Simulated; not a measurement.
# NbRu: biaxial against axial strain, part 2 of 2

Aim: for NbRu, strain the cell in the xy plane and along z independently.

DFT r2SCAN, scalar-relativistic, plane waves, PAW. The steps go on from the part before.

## (15) Point p = -0.040, q = 0.000

input.yaml

```yaml
crystal:
  lattice:
    - [3.05664, 0.0, 0.0]
    - [0.0, 3.05664, 0.0]
    - [0.0, 0.0, 3.184]
  atoms:
    - { symbol: Nb, position: [0.0, 0.0, 0.0] }
    - { symbol: Ru, position: [0.5, 0.5, 0.5] }
basis:
  ecutwfc: 500
kpoints:
  mp_grid: { grid: [16, 16, 16] }
hamiltonian:
  xc: r2scan
scf:
  occupations: { method: gaussian, width: 0.15 }
output:
  forces: true
  stress: true
  eigenvalues: true
```

On the command line:

```
$ dft run input.yaml --threads 1 --pin off --max-ram 2560MiB --backend cpu --events-out ev --progress --plain --runs-dir out
```

Log (excerpt; [...] marks lines left out):

```text
Warning: RAYON_NUM_THREADS=1 ignored (pool sized by the plan → 1); use --threads N
[...]
Pseudopotentials: kind: paw
Pseudopotential: Nb, paw, valence charge 13, recommended cutoff 500 eV (meta_gga), Nb.paw
Pseudopotential: Ru, paw, valence charge 16, recommended cutoff 500 eV (meta_gga), Ru.paw
Functional definition: r2SCAN
[...]
Crystal: 2 atoms, lattice volume = 29.748 Å³
Basis set: ecut = 500 eV, 755 PW (Γ), exchange–correlation on 96×96×96 points (64 copies of the dense FFT grid, shifted against one another)
Bands: 19, of which v1, the nominal top of the filled ones, is band 15 counted from 1 (14 counted from 0)
Symmetry: 16 space group operations
Space group: P4/mmm (ITA 123), of the structure as read, at distance tolerance 3.1e-5 Å
k-points: 405 of 4096
[...]
SCF iter   1: F=—  HF=-10454.693565 eV  |F-HF|=—  |Δ(HF+E_count)|=         —  Δρ=1.50e-2  dr2=9.62e-2  dr2_τ=3.24e-2  ethr=1.77e-3  ⟨swp⟩=4.9  Hψ=33133  notcnv=0
[...]
SCF iter   7: F=-10454.688609 eV  HF=-10454.688609 eV  |F-HF|=9.53e-9  |Δ(HF+E_count)|=   2.16e-7  Δρ=8.17e-6  dr2=1.73e-8  dr2_τ=2.40e-9  ethr=3.45e-10  ⟨swp⟩=5.3  Hψ=33966  notcnv=0
[...]
SCF converged after 7 iterations
Free energy (F): -10454.688609 eV
[...]
E sigma→0 (E₀):  -10454.675142 eV
Entropy (-TS):   -0.026935 eV (-13.467 meV/atom)
Fermi energy:    22.546777 eV
[...]
--- Forces (eV/Å), atoms counted from 1 ---
  atom   1  Nb    -0.00000000     0.00000000     0.00000000
  atom   2  Ru     0.00000000     0.00000000     0.00000000
[...]
--- Stress (GPa, compression-positive) ---
       14.358323       0.000000       0.000000
        0.000000      14.358323       0.000000
        0.000000       0.000000      20.296734
  P = ⅓ Tr σ = 16.3378 GPa (163.378 kbar)
--- Band table (eV; the first three rows and the last of 405) ---
  k-point 0: bands = ["-52.8906", "-34.8509", "-22.1008", "-22.0851", "-22.0851", "-10.0166", "-9.9374", "-9.9374", "14.2638", "15.9070", "15.9921", "19.7649", "19.7649", "20.1574", "23.2223", "23.8433", "26.4274", "26.4826", "26.4826"]
[...]
```

Wall time 28 s (1 thread of Arm Neoverse V1, shared host); peak memory 0.55 GiB.

## (16) Point p = -0.040, q = 0.080

input.yaml: that of step 15 with these lines changed.

```diff
@@ -4,3 +4,3 @@
     - [0.0, 3.05664, 0.0]
-    - [0.0, 0.0, 3.184]
+    - [0.0, 0.0, 3.43872]
   atoms:
```

On the command line:

```
$ dft run input.yaml --threads 1 --pin off --max-ram 2560MiB --backend cpu --events-out ev --progress --plain --runs-dir out
```

Log (excerpt; [...] marks lines left out):

```text
[...]
SCF converged after 7 iterations
Free energy (F): -10454.796955 eV
[...]
E sigma→0 (E₀):  -10454.784040 eV
Entropy (-TS):   -0.025829 eV (-12.915 meV/atom)
Fermi energy:    20.347889 eV
[...]
--- Forces (eV/Å), atoms counted from 1 ---
  atom   1  Nb    -0.00000000     0.00000000     0.00000000
  atom   2  Ru     0.00000000    -0.00000000    -0.00000000
[...]
--- Stress (GPa, compression-positive) ---
       -3.764128      -0.000000       0.000000
       -0.000000      -3.764128      -0.000000
        0.000000      -0.000000      -5.259125
  P = ⅓ Tr σ = -4.2625 GPa (-42.625 kbar)
--- Band table (eV; the first three rows and the last of 405) ---
  k-point 0: bands = ["-54.6497", "-36.9565", "-23.8749", "-23.8032", "-23.8032", "-12.1778", "-12.0062", "-12.0062", "12.6307", "14.5857", "14.8292", "17.9855", "17.9855", "18.9439", "20.6625", "22.0895", "24.0514", "24.1759", "24.1759"]
[...]
```

Wall time 31 s (1 thread of Arm Neoverse V1, shared host); peak memory 0.57 GiB.

## (17) p = 0.000, q = -0.040

input.yaml: that of step 16 with these lines changed.

```diff
@@ -2,5 +2,5 @@
   lattice:
-    - [3.05664, 0.0, 0.0]
-    - [0.0, 3.05664, 0.0]
-    - [0.0, 0.0, 3.43872]
+    - [3.184, 0.0, 0.0]
+    - [0.0, 3.184, 0.0]
+    - [0.0, 0.0, 3.05664]
   atoms:
```

On the command line:

```
$ dft run input.yaml --threads 1 --pin off --max-ram 2560MiB --backend cpu --events-out ev --progress --plain --runs-dir out
```

Log (excerpt; [...] marks lines left out):

```text
[...]
SCF converged after 7 iterations
Free energy (F): -10454.758696 eV
[...]
E sigma→0 (E₀):  -10454.742550 eV
Entropy (-TS):   -0.032293 eV (-16.146 meV/atom)
Fermi energy:    21.500538 eV
[...]
--- Forces (eV/Å), atoms counted from 1 ---
  atom   1  Nb    -0.00000000     0.00000000     0.00000000
  atom   2  Ru     0.00000000    -0.00000000     0.00000000
[...]
--- Stress (GPa, compression-positive) ---
        5.149717       0.000000       0.000000
        0.000000       5.149717       0.000000
        0.000000       0.000000       3.268312
  P = ⅓ Tr σ = 4.5226 GPa (45.226 kbar)
--- Band table (eV; the first three rows and the last of 405) ---
  k-point 0: bands = ["-53.8601", "-35.9505", "-23.0688", "-23.0688", "-23.0201", "-11.1015", "-11.1015", "-11.0166", "13.3754", "15.2210", "15.3106", "18.7021", "19.1224", "19.1224", "22.1454", "22.7587", "25.1902", "25.1902", "25.2280"]
[...]
```

Wall time 29 s (1 thread of Arm Neoverse V1, shared host); peak memory 0.56 GiB.

## (18) At p = 0.000, q = 0.040

input.yaml: that of step 17 with these lines changed.

```diff
@@ -4,3 +4,3 @@
     - [0.0, 3.184, 0.0]
-    - [0.0, 0.0, 3.05664]
+    - [0.0, 0.0, 3.31136]
   atoms:
```

On the command line:

```
$ dft run input.yaml --threads 1 --pin off --max-ram 2560MiB --backend cpu --events-out ev --progress --plain --runs-dir out
```

Log (excerpt; [...] marks lines left out):

```text
[...]
SCF converged after 7 iterations
Free energy (F): -10454.682996 eV
[...]
E sigma→0 (E₀):  -10454.666545 eV
Entropy (-TS):   -0.032902 eV (-16.451 meV/atom)
Fermi energy:    19.554696 eV
[...]
--- Forces (eV/Å), atoms counted from 1 ---
  atom   1  Nb    -0.00000000    -0.00000000     0.00000000
  atom   2  Ru     0.00000000     0.00000000     0.00000000
[...]
--- Stress (GPa, compression-positive) ---
      -15.345800       0.000000       0.000000
        0.000000     -15.345800       0.000000
        0.000000       0.000000      -9.951972
  P = ⅓ Tr σ = -13.5479 GPa (-135.479 kbar)
--- Band table (eV; the first three rows and the last of 405) ---
  k-point 0: bands = ["-55.6795", "-38.0232", "-24.8616", "-24.8616", "-24.8513", "-13.1912", "-13.1398", "-13.1398", "11.7646", "13.9514", "14.0116", "17.1673", "17.1673", "17.4783", "20.1800", "20.6847", "22.8249", "22.8627", "22.8627"]
[...]
```

Run time: 39 s. Hardware: 1 thread of Arm Neoverse V1, shared host; peak memory 0.58 GiB.

## (19) Point p = 0.040, q = -0.080

input.yaml: that of step 18 with these lines changed.

```diff
@@ -2,5 +2,5 @@
   lattice:
-    - [3.184, 0.0, 0.0]
-    - [0.0, 3.184, 0.0]
-    - [0.0, 0.0, 3.31136]
+    - [3.31136, 0.0, 0.0]
+    - [0.0, 3.31136, 0.0]
+    - [0.0, 0.0, 2.92928]
   atoms:
```

On the command line:

```
$ dft run input.yaml --threads 1 --pin off --max-ram 2560MiB --backend cpu --events-out ev --progress --plain --runs-dir out
```

Log (excerpt; [...] marks lines left out):

```text
[...]
SCF converged after 7 iterations
Free energy (F): -10454.720850 eV
[...]
E sigma→0 (E₀):  -10454.707108 eV
Entropy (-TS):   -0.027483 eV (-13.742 meV/atom)
Fermi energy:    20.360005 eV
[...]
--- Forces (eV/Å), atoms counted from 1 ---
  atom   1  Nb     0.00000000     0.00000000     0.00000000
  atom   2  Ru     0.00000000    -0.00000000    -0.00000000
[...]
--- Stress (GPa, compression-positive) ---
       -7.419035       0.000000       0.000000
        0.000000      -7.419035      -0.000000
        0.000000      -0.000000       2.986754
  P = ⅓ Tr σ = -3.9504 GPa (-39.504 kbar)
--- Band table (eV; the first three rows and the last of 405) ---
  k-point 0: bands = ["-54.6329", "-36.8996", "-23.8854", "-23.8854", "-23.6618", "-12.1027", "-12.1027", "-11.8039", "12.6448", "14.5698", "14.8402", "17.4478", "18.7633", "18.7633", "20.5129", "22.2778", "24.1775", "24.1775", "24.2255"]
[...]
```

Run time: 36 s. Hardware: 1 thread of Arm Neoverse V1, shared host; peak memory 0.57 GiB.

## (20) At p = 0.040, q = 0.000

input.yaml: that of step 19 with these lines changed.

```diff
@@ -4,3 +4,3 @@
     - [0.0, 3.31136, 0.0]
-    - [0.0, 0.0, 2.92928]
+    - [0.0, 0.0, 3.184]
   atoms:
```

On the command line:

```
$ dft run input.yaml --threads 1 --pin off --max-ram 2560MiB --backend cpu --events-out ev --progress --plain --runs-dir out
```

Log (excerpt; [...] marks lines left out):

```text
Warning: RAYON_NUM_THREADS=1 ignored (pool sized by the plan → 1); use --threads N
[...]
[... 4 set-up lines as earlier in the session ...]
[...]
Crystal: 2 atoms, lattice volume = 34.913 Å³
Basis set: ecut = 500 eV, 891 PW (Γ), exchange–correlation on 100×100×96 points (64 copies of the dense FFT grid, shifted against one another)
Bands: 19, of which v1, the nominal top of the filled ones, is band 15 counted from 1 (14 counted from 0)
[... 2 set-up lines as earlier in the session ...]
k-points: 405 of 4096
[...]
SCF iter   1: F=—  HF=-10454.555527 eV  |F-HF|=—  |Δ(HF+E_count)|=         —  Δρ=2.02e-2  dr2=2.91e-1  dr2_τ=3.24e-2  ethr=1.77e-3  ⟨swp⟩=4.5  Hψ=31013  notcnv=0
[...]
SCF iter   8: F=-10454.533599 eV  HF=-10454.533599 eV  |F-HF|=3.15e-10  |Δ(HF+E_count)|=   4.15e-8  Δρ=6.83e-6  dr2=7.43e-9  dr2_τ=7.55e-10  ethr=3.45e-10  ⟨swp⟩=4.1  Hψ=26791  notcnv=0
[...]
SCF converged after 8 iterations
Free energy (F): -10454.533599 eV
[...]
E sigma→0 (E₀):  -10454.514602 eV
Entropy (-TS):   -0.037995 eV (-18.998 meV/atom)
Fermi energy:    18.646547 eV
[...]
--- Forces (eV/Å), atoms counted from 1 ---
  atom   1  Nb    -0.00000000     0.00000000     0.00000000
  atom   2  Ru     0.00000000     0.00000000     0.00000000
[...]
--- Stress (GPa, compression-positive) ---
      -19.495725       0.000000       0.000000
        0.000000     -19.495725       0.000000
        0.000000       0.000000     -21.536084
  P = ⅓ Tr σ = -20.1758 GPa (-201.758 kbar)
--- Band table (eV; the first three rows and the last of 405) ---
  k-point 0: bands = ["-56.5145", "-38.9905", "-25.6965", "-25.6965", "-25.6722", "-14.1461", "-14.1461", "-14.0892", "11.0358", "13.3490", "13.4122", "16.2541", "16.5931", "16.5931", "19.2446", "19.7427", "21.7544", "21.7544", "21.7772"]
[...]
```

It took 39 s on 1 thread of Arm Neoverse V1, shared host; peak memory 0.59 GiB.

## (21) p = 0.040, q = 0.080

input.yaml: that of step 20 with these lines changed.

```diff
@@ -4,3 +4,3 @@
     - [0.0, 3.31136, 0.0]
-    - [0.0, 0.0, 3.184]
+    - [0.0, 0.0, 3.43872]
   atoms:
```

On the command line:

```
$ dft run input.yaml --threads 1 --pin off --max-ram 2560MiB --backend cpu --events-out ev --progress --plain --runs-dir out
```

Log (excerpt; [...] marks lines left out):

```text
[...]
SCF converged after 8 iterations
Free energy (F): -10454.094165 eV
[...]
E sigma→0 (E₀):  -10454.074232 eV
Entropy (-TS):   -0.039867 eV (-19.933 meV/atom)
Fermi energy:    16.963314 eV
[...]
--- Forces (eV/Å), atoms counted from 1 ---
  atom   1  Nb    -0.00000000     0.00000000     0.00000000
  atom   2  Ru     0.00000000    -0.00000000    -0.00000000
[...]
--- Stress (GPa, compression-positive) ---
      -31.488348      -0.000000       0.000000
       -0.000000     -31.488348      -0.000000
        0.000000      -0.000000     -27.054982
  P = ⅓ Tr σ = -30.0106 GPa (-300.106 kbar)
--- Band table (eV; the first three rows and the last of 405) ---
  k-point 0: bands = ["-58.0868", "-40.8018", "-27.2593", "-27.2593", "-27.2369", "-15.9629", "-15.9301", "-15.9301", "9.7079", "12.2280", "12.2703", "14.9106", "14.9106", "15.1601", "17.5329", "17.9446", "19.7177", "19.7423", "19.7423"]
[...]
```

Wall time 45 s (1 thread of Arm Neoverse V1, shared host); peak memory 0.61 GiB.

## (22) Point p = 0.080, q = -0.040

input.yaml: that of step 21 with these lines changed.

```diff
@@ -2,5 +2,5 @@
   lattice:
-    - [3.31136, 0.0, 0.0]
-    - [0.0, 3.31136, 0.0]
-    - [0.0, 0.0, 3.43872]
+    - [3.43872, 0.0, 0.0]
+    - [0.0, 3.43872, 0.0]
+    - [0.0, 0.0, 3.05664]
   atoms:
```

On the command line:

```
$ dft run input.yaml --threads 1 --pin off --max-ram 2560MiB --backend cpu --events-out ev --progress --plain --runs-dir out
```

Log (excerpt; [...] marks lines left out):

```text
[...]
SCF converged after 8 iterations
Free energy (F): -10454.336875 eV
[...]
E sigma→0 (E₀):  -10454.320479 eV
Entropy (-TS):   -0.032792 eV (-16.396 meV/atom)
Fermi energy:    17.664562 eV
[...]
--- Forces (eV/Å), atoms counted from 1 ---
  atom   1  Nb     0.00000000     0.00000000     0.00000000
  atom   2  Ru     0.00000000    -0.00000000     0.00000000
[...]
--- Stress (GPa, compression-positive) ---
      -27.009728       0.000000       0.000000
        0.000000     -27.009728       0.000000
        0.000000       0.000000     -20.208713
  P = ⅓ Tr σ = -24.7427 GPa (-247.427 kbar)
--- Band table (eV; the first three rows and the last of 405) ---
  k-point 0: bands = ["-57.1898", "-39.8170", "-26.4094", "-26.4094", "-26.2448", "-15.0121", "-15.0121", "-14.7950", "10.4301", "12.7790", "12.9752", "15.1792", "16.2562", "16.2562", "17.8618", "19.2890", "20.8805", "20.8805", "20.8925"]
[...]
```

Wall time 40 s (1 thread of Arm Neoverse V1, shared host); peak memory 0.61 GiB.

## (23) Point p = 0.080, q = 0.040

input.yaml: that of step 22 with these lines changed.

```diff
@@ -4,3 +4,3 @@
     - [0.0, 3.43872, 0.0]
-    - [0.0, 0.0, 3.05664]
+    - [0.0, 0.0, 3.31136]
   atoms:
@@ -20 +20,5 @@
   eigenvalues: true
+  write_density: true
+  write_potential: true
+  elf: true
+  volumetric_format: npy
```

On the command line:

```
$ dft run input.yaml --threads 1 --pin off --max-ram 2560MiB --backend cpu --events-out ev --progress --plain --runs-dir out
```

Log (excerpt; [...] marks lines left out):

```text
[...]
SCF converged after 8 iterations
Free energy (F): -10453.801868 eV
[...]
E sigma→0 (E₀):  -10453.779723 eV
Entropy (-TS):   -0.044291 eV (-22.146 meV/atom)
Fermi energy:    16.174570 eV
[...]
--- Forces (eV/Å), atoms counted from 1 ---
  atom   1  Nb     0.00000000    -0.00000000     0.00000000
  atom   2  Ru     0.00000000    -0.00000000    -0.00000000
[...]
--- Stress (GPa, compression-positive) ---
      -32.685150      -0.000000       0.000000
       -0.000000     -32.685150      -0.000000
        0.000000      -0.000000     -34.722590
  P = ⅓ Tr σ = -33.3643 GPa (-333.643 kbar)
--- Band table (eV; the first three rows and the last of 405) ---
  k-point 0: bands = ["-58.8085", "-41.6467", "-27.9738", "-27.9738", "-27.9652", "-16.7992", "-16.7992", "-16.7606", "9.1037", "11.6973", "11.7405", "14.1228", "14.3975", "14.3975", "16.7186", "17.1253", "18.7905", "18.7905", "18.8023"]
[...]
```

It took 60 s on 1 thread of Arm Neoverse V1, shared host; peak memory 0.61 GiB.

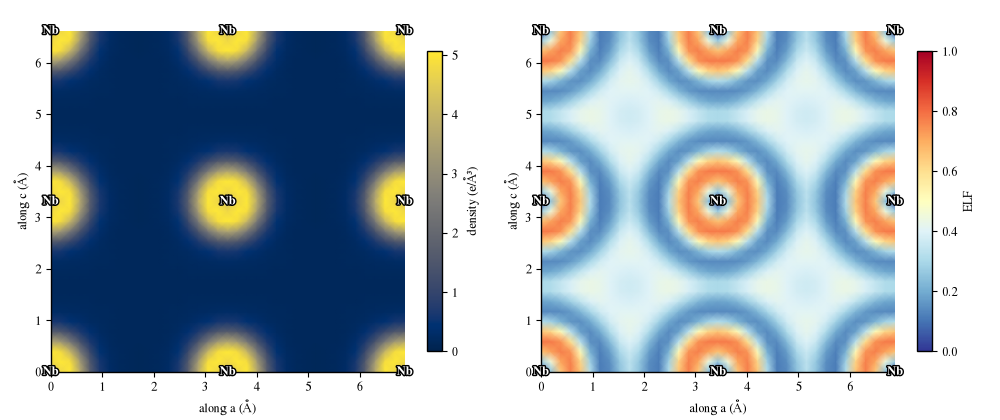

Density (left) and ELF (right) in a lattice plane of the grid's cell (edges 3.44 and 3.31 Å, at 0.000 of the third edge), which holds Nb. Only atoms in the plane are labelled. Both are smooth fields of the valence electrons: close to the nuclei they are not physical.

## (24) Point p = -0.040, q = -0.040

input.yaml: that of step 23 with these lines changed.

```diff
@@ -2,5 +2,5 @@
   lattice:
-    - [3.43872, 0.0, 0.0]
-    - [0.0, 3.43872, 0.0]
-    - [0.0, 0.0, 3.31136]
+    - [3.05664, 0.0, 0.0]
+    - [0.0, 3.05664, 0.0]
+    - [0.0, 0.0, 3.05664]
   atoms:
@@ -20,5 +20 @@
   eigenvalues: true
-  write_density: true
-  write_potential: true
-  elf: true
-  volumetric_format: npy
```

On the command line:

```
$ dft run input.yaml --threads 1 --pin off --max-ram 2560MiB --backend cpu --events-out ev --progress --plain --runs-dir out
```

Log (excerpt; [...] marks lines left out):

```text
Warning: RAYON_NUM_THREADS=1 ignored (pool sized by the plan → 1); use --threads N
[...]
[... 4 set-up lines as earlier in the session ...]
[...]
Crystal: 2 atoms, lattice volume = 28.558 Å³
Basis set: ecut = 500 eV, 739 PW (Γ), exchange–correlation on 96×96×96 points (64 copies of the dense FFT grid, shifted against one another)
Bands: 19, of which v1, the nominal top of the filled ones, is band 15 counted from 1 (14 counted from 0)
[... 1 set-up line as earlier in the session ...]
Space group: Pm-3m (ITA 221), of the structure as read, at distance tolerance 3.1e-5 Å
k-points: 165 of 4096
[...]
SCF iter   1: F=—  HF=-10454.496923 eV  |F-HF|=—  |Δ(HF+E_count)|=         —  Δρ=1.38e-2  dr2=6.32e-2  dr2_τ=3.56e-2  ethr=1.77e-3  ⟨swp⟩=5.0  Hψ=13926  notcnv=0
[...]
SCF iter   7: F=-10454.499647 eV  HF=-10454.499647 eV  |F-HF|=1.74e-8  |Δ(HF+E_count)|=   6.29e-7  Δρ=2.50e-5  dr2=4.41e-8  dr2_τ=2.59e-8  ethr=3.45e-10  ⟨swp⟩=6.3  Hψ=14509  notcnv=0
[...]
SCF converged after 7 iterations
Free energy (F): -10454.499647 eV
[...]
E sigma→0 (E₀):  -10454.484261 eV
Entropy (-TS):   -0.030771 eV (-15.386 meV/atom)
Fermi energy:    23.692800 eV
[...]
--- Forces (eV/Å), atoms counted from 1 ---
  atom   1  Nb    -0.00000000    -0.00000000     0.00000000
  atom   2  Ru     0.00000000     0.00000000    -0.00000000
[...]
--- Stress (GPa, compression-positive) ---
       30.132503       0.000000       0.000000
       -0.000000      30.132503       0.000000
        0.000000       0.000000      30.132503
  P = ⅓ Tr σ = 30.1325 GPa (301.325 kbar)
--- Band table (eV; the first three rows and the last of 165) ---
  k-point 0: bands = ["-51.9010", "-33.6949", "-21.1102", "-21.1102", "-21.1102", "-8.8000", "-8.8000", "-8.8000", "15.2020", "16.6473", "16.6473", "20.8213", "20.8213", "20.8213", "24.6743", "24.6743", "27.7752", "27.7752", "27.7752"]
[...]
```

It took 12 s on 1 thread of Arm Neoverse V1, shared host; peak memory 0.43 GiB.

## (25) p = -0.040, q = 0.040

input.yaml: that of step 24 with these lines changed.

```diff
@@ -4,3 +4,3 @@
     - [0.0, 3.05664, 0.0]
-    - [0.0, 0.0, 3.05664]
+    - [0.0, 0.0, 3.31136]
   atoms:
```

On the command line:

```
$ dft run input.yaml --threads 1 --pin off --max-ram 2560MiB --backend cpu --events-out ev --progress --plain --runs-dir out
```

Log (excerpt; [...] marks lines left out):

```text
[...]
SCF converged after 7 iterations
Free energy (F): -10454.791583 eV
[...]
E sigma→0 (E₀):  -10454.779787 eV
Entropy (-TS):   -0.023593 eV (-11.797 meV/atom)
Fermi energy:    21.412253 eV
[...]
--- Forces (eV/Å), atoms counted from 1 ---
  atom   1  Nb    -0.00000000     0.00000000     0.00000000
  atom   2  Ru     0.00000000     0.00000000     0.00000000
[...]
--- Stress (GPa, compression-positive) ---
        4.047895       0.000000       0.000000
        0.000000       4.047895       0.000000
        0.000000       0.000000       7.064587
  P = ⅓ Tr σ = 5.0535 GPa (50.535 kbar)
--- Band table (eV; the first three rows and the last of 405) ---
  k-point 0: bands = ["-53.7980", "-35.9462", "-23.0173", "-22.9717", "-22.9717", "-11.1456", "-11.0137", "-11.0137", "13.4103", "15.2213", "15.3904", "18.8270", "18.8270", "19.5379", "21.8886", "22.9767", "25.1848", "25.2848", "25.2848"]
[...]
```

Run time: 39 s. Hardware: 1 thread of Arm Neoverse V1, shared host; peak memory 0.56 GiB.

## (26) Results of the scan

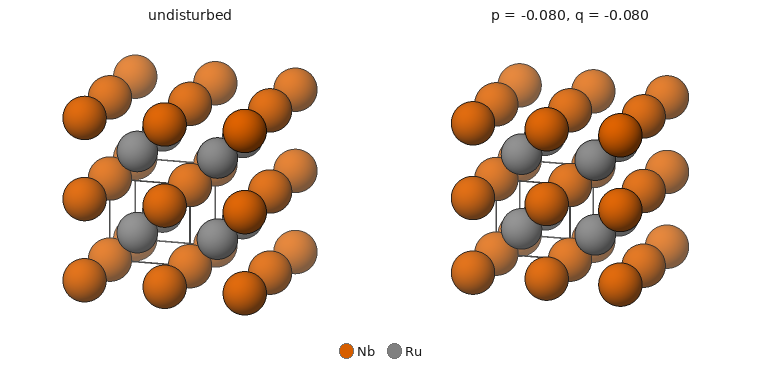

The undisturbed cell and the costliest point of the scan, at one scale, with neighbouring cells.

Energy above the undisturbed cell in meV/atom; points alike by symmetry are filled in, and a dash was not computed:

```csv
p \ q,-0.080,-0.040,0.000,0.040,0.080
-0.080,731.3,457.7,251.6,115.4,40.1
-0.040,259.8,122.0,27.5,-24.0,-26.7
0.000,36.3,-7.6,0.0,30.3,85.1
0.040,11.4,–,105.0,–,324.7
0.080,135.1,203.3,320.1,470.9,639.0
```

Pressure in GPa:

| p \ q | -0.080 | -0.040 | 0.000 | 0.040 | 0.080 |
| --- | --- | --- | --- | --- | --- |
| -0.080 | 89.8 | 67.1 | 48.2 | 32.4 | 19.0 |
| -0.040 | 47.1 | 30.1 | 16.3 | 5.1 | -4.3 |
| 0.000 | 17.0 | 4.5 | -5.5 | -13.5 | -20.0 |
| 0.040 | -4.0 | – | -20.2 | – | -30.0 |
| 0.080 | -18.0 | -24.7 | -29.7 | -33.4 | -36.0 |

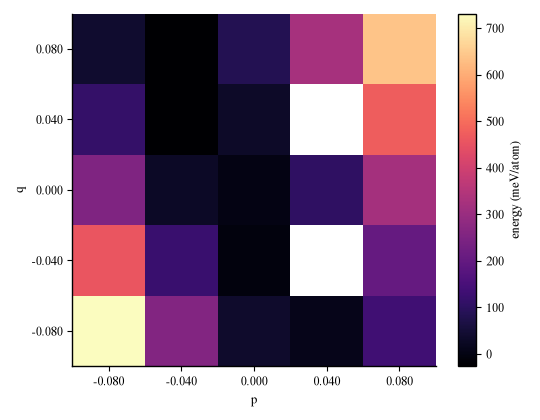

The energy map; blank cells were not computed.

## (27) Results

What follows sums up all 2 parts.

| quantity | value |
| --- | --- |
| highest point | 731.3 meV/atom at (p, q) = (-0.080, -0.080) |
| lowest point away from the origin | -26.7 meV/atom at (-0.040, 0.080) |

In words: Of the points run, the lowest is (-0.040, 0.080), 26.7 meV/atom below the undisturbed cell, which was taken as given and not relaxed at this level. At |p| = |q| = 0.080, points where p and q have the same sign cost 685.1 meV/atom on average, those of opposite sign 87.6: stretching in the plane is cheaper with a contraction along z.
